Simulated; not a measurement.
## FeAgO2: parallel and opposed starts

Does FeAgO2 prefer parallel or opposed moments?

Method: PBEsol with U = 4.5 eV on Fe d; plane-wave spin-polarised DFT, collinear, default PAW files, self-consistent single point.

The database entry behind the starting cell has ideal inner coordinates that were not refined, so it need not match the best structure at ambient conditions.

In doubt: warnings of the run leave room for a lower electronic state, so energies may not be the lowest and differences between runs may mislead.

## 1. Starting point

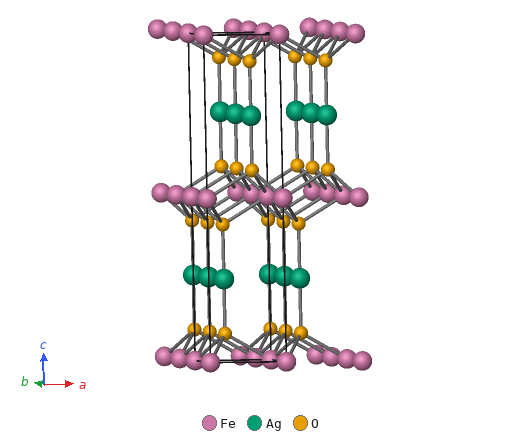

The cell as given, slightly off an axis (iron pink, silver teal, oxygen orange). 2×3×1 cells are drawn. Bonds to atoms that aren't drawn are left out. Some periodic images of atoms are drawn too.

## 2. Order 1, typed as ferro ++

The density is converged from the given moments; the state reached depends on that start.

All moments start parallel, the simplest order.

Input file input.yaml:

```yaml
crystal:
  lattice:
    - [3.039, 0.0, 0.0]
    - [-1.5195, 2.6318512021, 0.0]
    - [0.0, 0.0, 12.395]
  atoms:
    - { symbol: Fe, position: [0.0, 0.0, 0.0], spin: 4.0 }
    - { symbol: Fe, position: [0.0, 0.0, 0.5], spin: 4.0 }
    - { symbol: Ag, position: [0.3333333333, 0.6666666667, 0.25] }
    - { symbol: Ag, position: [0.6666666667, 0.3333333333, 0.75] }
    - { symbol: O, position: [0.3333333333, 0.6666666667, 0.0833] }
    - { symbol: O, position: [0.6666666667, 0.3333333333, 0.5833] }
    - { symbol: O, position: [0.3333333333, 0.6666666667, 0.4167] }
    - { symbol: O, position: [0.6666666667, 0.3333333333, 0.9167] }
magnetization:
  spin_polarized: true
kpoints:
  mp_grid: { grid: [10, 10, 4] }
hamiltonian:
  xc: pbesol
  hubbard:
    sites: [{ species: Fe, l: d, u_eff: 4.5 }]
    projectors: ortho-atomic
scf:
  occupations: { method: fermi_dirac, width: 0.1 }
checkpoint:
  write: ground.run
  compress: false
  write_wavefunctions: false
  write_every: 100000
output:
  write_density: true
  write_potential: true
  elf: true
  volumetric_format: npy
```

Started as:

```console
dft run input.yaml --threads 4 --pin off --max-ram 8192MiB --backend cpu --events-out ev --progress --plain --runs-dir out
```

Numbers of over 12 decimals in the logs are rounded to 6 here.

Log:

```text
Engine: dft, aarch64-unknown-linux-gnu
Pseudopotentials: kind: paw
Pseudopotential: Fe, paw, valence charge 16, recommended cutoff 420 eV (normal), Fe.paw
Pseudopotential: Ag, paw, valence charge 19, recommended cutoff 420 eV (normal), Ag.paw
Pseudopotential: O, paw, valence charge 6, recommended cutoff 420 eV (normal), O.paw
Functional definition: PBEsol
  exchange = pbesol_x
  correlation = pbesol_c
Crystal: 8 atoms, lattice volume = 99.138 Å³
Basis set: ecut = 420 eV, 1913 PW (Γ)
Bands: 62, of which v1, the nominal top of the filled ones, is band 47 counted from 1 (46 counted from 0)
Symmetry: 24 space group operations
Space group: P63/mmc (ITA 194), of the structure as read, at distance tolerance 4.6e-5 Å
Magnetic group: BNS 194.263 (UNI 1493), of the structure as read, at distance tolerance 4.6e-5 Å
k-points: 42 of 400
Non-local potential: Fe, projectors of the file, l = 0: 3, l = 1: 2, l = 2: 3, l = 3: 1
Non-local potential: Ag, projectors of the file, l = 0: 3, l = 1: 2, l = 2: 2, l = 3: 1
Non-local potential: O, projectors of the file, l = 0: 2, l = 1: 2, l = 2: 1
PAW form: soft (Blöchl's): semilocal exchange-correlation on the pseudo side does not see the compensation charge
PAW frozen core: Fe, regenerated for the run's functional, and the local potential with it (the file was generated under x = pbe(κ = 0.804, μ = 0.219515), c = pbe(β = 0.066725))
PAW frozen core: Ag, regenerated for the run's functional, and the local potential with it (the file was generated under x = pbe(κ = 0.804, μ = 0.219515), c = pbe(β = 0.066725))
PAW frozen core: O, regenerated for the run's functional, and the local potential with it (the file was generated under x = pbe(κ = 0.804, μ = 0.219515), c = pbe(β = 0.066725))
PAW one-centre angular grid: Fe, 590 points (default); XC on 64 Gauss nodes
PAW one-centre angular grid: Ag, 590 points (default); XC on 64 Gauss nodes
PAW one-centre angular grid: O, 110 points (default); XC on 64 Gauss nodes
Initial density: superposition of atomic densities (chi_scale 0.1, normalization cell, long waves kept (reshape's long-wave potential 0.59 eV rms))
Starting moments: Σ|m| = 8 μB on 2 of 8 sites
Initial wavefunctions: pseudopotential atomic-orbital guess
Functional: x = pbesol(κ = 0.804, μ = 0.123457), c = pbesol(β = 0.046)
SCF iter   1: F=—  HF=-26177.740026 eV  |F-HF|=—  |Δ(HF+E_count)|=         —  Δρ=5.45e-2 (↑4.58e-2 ↓5.45e-2)  dr2=5.46e0  dr2_m=1.30e0  M=9.656 μB ∫|m|=9.656 μB  β_m=1.00  ethr=3.10e-3  ⟨swp⟩=5.3  Hψ=17117  notcnv=0  defer=57
preconditioner: auto → Kerker (q_TF=auto, 2.704 Å⁻¹)  [metal: Δε(μ)=0.003 eV  Ē_g=12.163 eV  σ=0.100 eV  W_gap=0.01  n_scr=40 (ndim 8)  ℏωp=29.4 eV  f_vac=0.000  D(μ)=2.48/eV (n_scr^D=8)]
spin=Collinear: Kerker preconditioning applied to the charge; magnetization (m = ρ↑ − ρ↓) channel mixes plain (no charge-response kernel on spin).
SCF iter   2: F=—  HF=-26177.430149 eV  |F-HF|=—  |Δ(HF+E_count)|=   3.10e-1  Δρ=2.51e-2 (↑1.85e-2 ↓2.51e-2)  dr2=3.09e0  dr2_m=9.30e-2  M=9.984 μB ∫|m|=9.984 μB  β_m=1.00  ethr=3.10e-3  ⟨swp⟩=2.0  Hψ=6777  notcnv=0  defer=305
preconditioner: auto → Resta (q_TF=auto, 2.704 Å⁻¹)  ε∞=6.7  [insulator: Δε(μ)=0.343 eV  Ē_g=12.287 eV  σ=0.100 eV  W_gap=0.61  n_scr=40 (ndim 8)  ℏωp=29.4 eV  f_vac=0.001  D(μ)=0.15/eV (n_scr^D=2)  ε∞_Penn≈6.7]
spin=Collinear: Resta preconditioning applied to the charge; magnetization (m = ρ↑ − ρ↓) channel mixes plain (no charge-response kernel on spin).
SCF iter   3: F=—  HF=-26177.596571 eV  |F-HF|=—  |Δ(HF+E_count)|=   1.66e-1  Δρ=1.13e-2 (↑1.13e-2 ↓1.13e-2)  dr2=1.25e0  dr2_m=3.24e-3  M=9.995 μB ∫|m|=9.995 μB  β_m=0.30  ethr=3.10e-3  ⟨swp⟩=2.0  Hψ=5746  notcnv=0  defer=305
SCF iter   4: F=—  HF=-26177.770445 eV  |F-HF|=—  |Δ(HF+E_count)|=   1.74e-1  Δρ=7.99e-3 (↑6.63e-3 ↓7.99e-3)  dr2=2.19e-1  dr2_m=1.21e-2  M=9.993 μB ∫|m|=9.993 μB  β_m=0.30  ethr=1.33e-3  ⟨swp⟩=2.3  Hψ=6903  notcnv=0  defer=328
SCF iter   5: F=—  HF=-26177.883157 eV  |F-HF|=—  |Δ(HF+E_count)|=   1.13e-1  Δρ=5.14e-3 (↑5.14e-3 ↓3.81e-3)  dr2=1.56e-2  dr2_m=1.10e-2  M=9.995 μB ∫|m|=9.995 μB  β_m=0.30  ethr=2.33e-4  ⟨swp⟩=2.1  Hψ=9481  notcnv=0  defer=336
SCF iter   6: F=—  HF=-26177.975680 eV  |F-HF|=—  |Δ(HF+E_count)|=   9.25e-2  Δρ=4.40e-3 (↑3.51e-3 ↓4.40e-3)  dr2=1.32e-2  dr2_m=9.54e-3  M=9.995 μB ∫|m|=9.995 μB  β_m=0.30  ethr=1.66e-5  ⟨swp⟩=2.0  Hψ=6628  notcnv=0  defer=332
SCF iter   7: F=—  HF=-26178.023162 eV  |F-HF|=—  |Δ(HF+E_count)|=   4.75e-2  Δρ=2.57e-3 (↑2.57e-3 ↓2.23e-3)  dr2=8.59e-4  dr2_m=4.89e-3  M=9.996 μB ∫|m|=9.996 μB  β_m=0.30  ethr=1.40e-5  ⟨swp⟩=2.2  Hψ=8819  notcnv=0  defer=332
SCF iter   8: F=—  HF=-26178.048439 eV  |F-HF|=—  |Δ(HF+E_count)|=   2.53e-2  Δρ=1.97e-3 (↑1.97e-3 ↓1.96e-3)  dr2=2.74e-4  dr2_m=3.35e-3  M=9.997 μB ∫|m|=9.997 μB  β_m=0.30  ethr=9.14e-7  ⟨swp⟩=2.0  Hψ=8732  notcnv=0  defer=332
Mixer restart at iter 8: flushing history
spin-set hold released at iteration 8 (site moments contracting): the magnetisation degrees of freedom join the quasi-Newton model from the next iteration; the mixer history was flushed
SCF iter   9: F=—  HF=-26178.061776 eV  |F-HF|=—  |Δ(HF+E_count)|=   1.33e-2  Δρ=1.63e-3 (↑1.53e-3 ↓1.63e-3)  dr2=2.12e-4  dr2_m=2.17e-3  M=9.997 μB ∫|m|=9.997 μB  β_m=0.65  ethr=2.92e-7  ⟨swp⟩=2.0  Hψ=8851  notcnv=0  defer=332
SCF iter  10: F=—  HF=-26178.077028 eV  |F-HF|=—  |Δ(HF+E_count)|=   1.53e-2  Δρ=3.50e-4 (↑3.50e-4 ↓3.25e-4)  dr2=5.45e-5  dr2_m=7.50e-5  M=9.998 μB ∫|m|=9.998 μB  β_m=0.82  ethr=2.25e-7  ⟨swp⟩=2.5  Hψ=10402  notcnv=0  defer=332
SCF iter  11: F=—  HF=-26178.077172 eV  |F-HF|=—  |Δ(HF+E_count)|=   1.44e-4  Δρ=3.58e-4 (↑1.14e-4 ↓3.58e-4)  dr2=1.83e-4  dr2_m=1.69e-5  M=9.998 μB ∫|m|=9.998 μB  β_m=0.72  ethr=5.80e-8  ⟨swp⟩=2.0  Hψ=8677  notcnv=0  defer=332
SCF iter  12: F=—  HF=-26178.077143 eV  |F-HF|=—  |Δ(HF+E_count)|=   2.94e-5  Δρ=8.27e-5 (↑5.08e-5 ↓8.27e-5)  dr2=1.10e-5  dr2_m=5.19e-7  M=9.998 μB ∫|m|=9.998 μB  β_m=0.63  ethr=5.80e-8  ⟨swp⟩=2.0  Hψ=8705  notcnv=0  defer=332
SCF iter  13: F=—  HF=-26178.077141 eV  |F-HF|=—  |Δ(HF+E_count)|=   1.73e-6  Δρ=1.51e-5 (↑1.42e-5 ↓1.51e-5)  dr2=8.33e-7  dr2_m=1.22e-8  M=9.998 μB ∫|m|=9.998 μB  β_m=0.64  ethr=1.17e-8  ⟨swp⟩=2.1  Hψ=8389  notcnv=0  defer=332
SCF iter  14: F=—  HF=-26178.077141 eV  |F-HF|=—  |Δ(HF+E_count)|=   7.31e-9  Δρ=1.32e-5 (↑7.40e-6 ↓1.32e-5)  dr2=3.23e-7  dr2_m=2.48e-8  M=9.998 μB ∫|m|=9.998 μB  β_m=0.82  ethr=8.86e-10  ⟨swp⟩=2.5  Hψ=7727  notcnv=0  defer=332
iter 15 met the thresholds in force, and the SCF goes on: an eigenvalue changes by 0.56 meV, over its tolerance of 0.50 meV (output.eigenvalues, Limitations)
SCF iter  15: F=-26178.077141 eV  HF=-26178.077141 eV  |F-HF|=2.36e-8  |Δ(HF+E_count)|=   7.98e-8  Δρ=5.24e-6 (↑3.53e-6 ↓5.24e-6)  dr2=6.92e-8  dr2_m=2.03e-9  M=9.998 μB ∫|m|=9.998 μB  β_m=0.86  ethr=1.06e-10  ⟨swp⟩=8.2  Hψ=17074  notcnv=0
SCF iter  16: F=-26178.077141 eV  HF=-26178.077141 eV  |F-HF|=1.28e-9  |Δ(HF+E_count)|=   3.08e-9  Δρ=1.36e-6 (↑8.19e-7 ↓1.36e-6)  dr2=4.09e-9  dr2_m=3.58e-10  M=9.998 μB ∫|m|=9.998 μB  ethr=7.36e-11  ⟨swp⟩=1.0  Hψ=12858  notcnv=0
SCF 1 converged in 16 iterations: F = -26178.077141 eV  dr2 = 4.09e-9
  greatest PAW one-centre occupation: 1.002 electrons in one spin orbital (limit 2), on the Fe atom at site 0 (counted from 0), in its partial waves of l = 1
WARN: an SCF from antiferromagnetic starting moments (-4.20, 4.20, 0.00, 0.00, 0.00, 0.00, 0.00, 0.00 Bohr magnetons, atom by atom) was not made, by what the run has read of turns of its moments that order reads lower: the deck asks for what bars it, or types moments that do (magnetization.spin_polarized, in the input reference, names some of the keys), or the run goes by scf.lower_state_search: light, the default, which as a rule tries one only behind a close that has lost an order of both signs, or on which an open d or half-filled 4f shell of a PAW file has lost a moment that was set nearer to Hund's than to what is left; [rest of the remark cut]
SCF converged after 16 iterations
an eigenvalue changed by more than its tolerance at an iteration that met the thresholds in force, so the SCF went on 1 time: the last check found none over its tolerance
Magnetization: 9.9981 μB (51.9991 up, 42.0009 down)
Absolute magnetization: 9.9984 μB (∫|ρ↑−ρ↓|, with the PAW one-centre terms)
Spin contamination: 0.0093 ħ² per cell (⟨S²⟩ above its minimum at these occupations)
Per-site moments (μB) at R_I (Å): [(3.934795, 0.839777), (3.934795, 0.839777), (0.040645, 0.852327), (0.040645, 0.852327), (0.288390, 0.839777), (0.288390, 0.839777), (0.288390, 0.839777), (0.288390, 0.839777)]
Free energy (F): -26178.077141 eV
Harris-Foulkes:  -26178.077141 eV  (|F-HF|=1.28e-9)
Internal energy: -26178.075641 eV  (E = F + TS)
E sigma→0 (E₀):  -26178.076391 eV
Entropy (-TS):   -0.001500 eV (-0.188 meV/atom)
Fermi energy:    12.145173 eV
--- Per-component energies (eV) ---
  E_band       = -1310.884190
  E_kinetic    = 2417.240590
  E_local      = -11557.832375  (includes V_loc(G=0)·N_el)
  E_nonlocal   = 815.272390
  E_hartree    = 4860.971773
  E_xc         = -882.345688
  E_vxc        = -1131.451318  (∫ρ·V_xc dr)
  E_hubbard    = 3.052672  (on-site DFT+U / exact-exchange correction)
  E_vhub       = -20.375905  (the Hubbard potential's part of the band-sum identity)
  E_paw        = -10948.616174  (= ΣΔE_a)
  E_vpaw       = -1555.691746  (= ΣTr[D̂ρ^β])
  E_aug_tail   = 0.011360  (compensation charges beyond the density's cutoff)
  E_ewald      = -10886.975222
  E_core_change = 1.145033  (= ΣΔE_core)
  E_smearing   = -0.001500  (= −TS)
  E_closure    = -0.000000  (closes the sum)
  Σ components = -26178.077141   (vs F -26178.077141, Δ=0.00e0)
--- Band table (eV; the first three rows and the last of 84) ---
  k-point 0 ↑: bands = [... 43 lower, 8.5464, 9.4313, 9.4313, 10.2191, 10.2191, 11.0327, 11.0327, 11.4404, ... 11 higher]
  k-point 1 ↑: bands = [... 43 lower, 8.4619, 9.5551, 9.5551, 10.0899, 10.0899, 11.1214, 11.1214, 11.3977, ... 11 higher]
  k-point 2 ↑: bands = [... 43 lower, 8.3077, 9.8209, 9.8209, 9.8209, 9.8209, 11.2788, 11.2788, 11.2788, ... 11 higher]
  k-point 41 ↓: bands = [... 43 lower, 13.2655, 13.4871, 13.4871, 13.5830, 13.5830, 13.9575, 13.9575, 14.0859, ... 11 higher]
Occupation matrices written to <dir>
```

It took 16 s on 4 threads of Arm Neoverse V1, shared host; peak memory 0.74 GiB.

In the SCF lines HF is the Harris–Foulkes energy and dr2 the Hartree energy of the density residual, in eV; the loop may stop once dr2 is under the threshold and the program's other checks hold. Hψ counts applications of the Hamiltonian.

Site moment by atom:

```tsv
atom	site moment (μB)
Fe1	3.93
Fe2	3.93
Ag3	0.04
Ag4	0.04
O5	0.29
O6	0.29
O7	0.29
O8	0.29
```

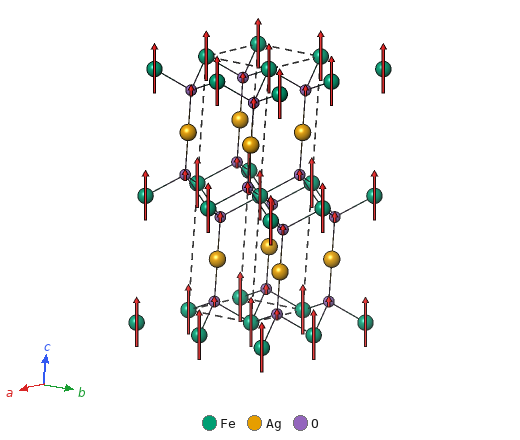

Site moment as arrows, the longest 3.93 μB. Up and down stand for the sign. Arrows give size and sign along the axis of quantisation, drawn up and down the page. Each arrow also spans its atom, so small moments look longer than they are. Bonds to atoms that aren't drawn are left out. 2×2×1 cells are drawn. Some periodic images of atoms are drawn too.

The run ends ferromagnetic, with moments up to 3.93 μB.

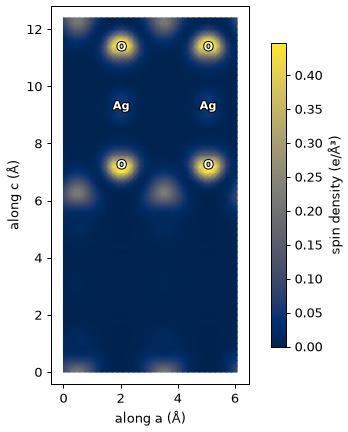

Spin density in the ac plane at fractional y = 0.333, with atoms of Ag and O within 0.2 Å of it.

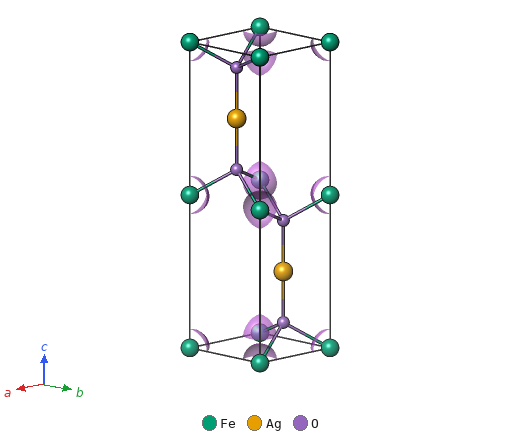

Surface of spin density = 0.55 e/Å³, which holds about 70 % of the integral of its size. Bonds to atoms that aren't drawn are left out.

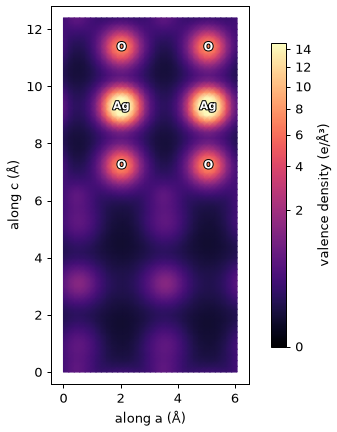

Valence density in the ac plane at fractional y = 0.333, with atoms of Ag and O within 0.2 Å of it. It is the smooth field of the valence electrons, not physical close to the nuclei. The colour scale is stretched toward low values.

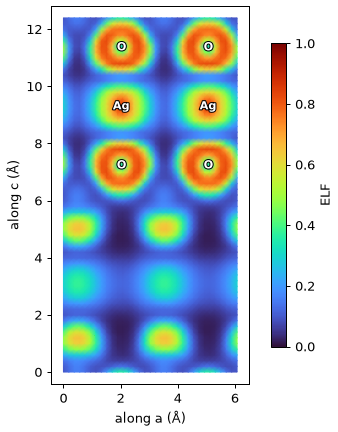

ELF in the ac plane at fractional y = 0.333, with atoms of Ag and O within 0.2 Å of it. It is the smooth field of the valence electrons, not physical close to the nuclei.

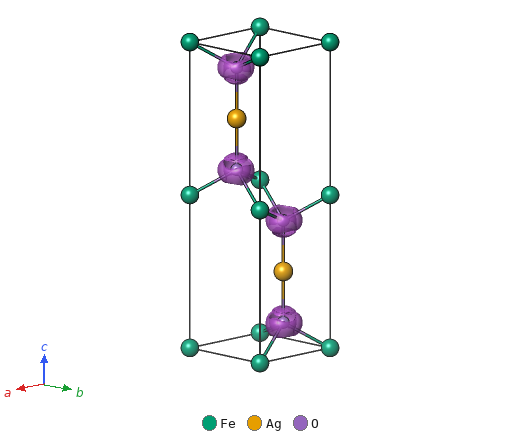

Surface of ELF = 0.81. Bonds to atoms that aren't drawn are left out.

(Part 1 of 2 ends here.)

[Logs and program files are shortened in this print: banners, set-up blocks, solver, clock and traceback lines can be left out without a mark of their own.]

[Logs are printed without paths, hosts, clocks, repeated set-up lines and the standing remarks that a program may print on its own settings, such as how far it seeks lower states.]

[Hosts, paths, dates, database ids (printed as entryN), source tags and the programs' standing remarks are cut or masked in the printed files.]

[Where a cell is said to come from a database of computed structures, the database is the Materials Project.]
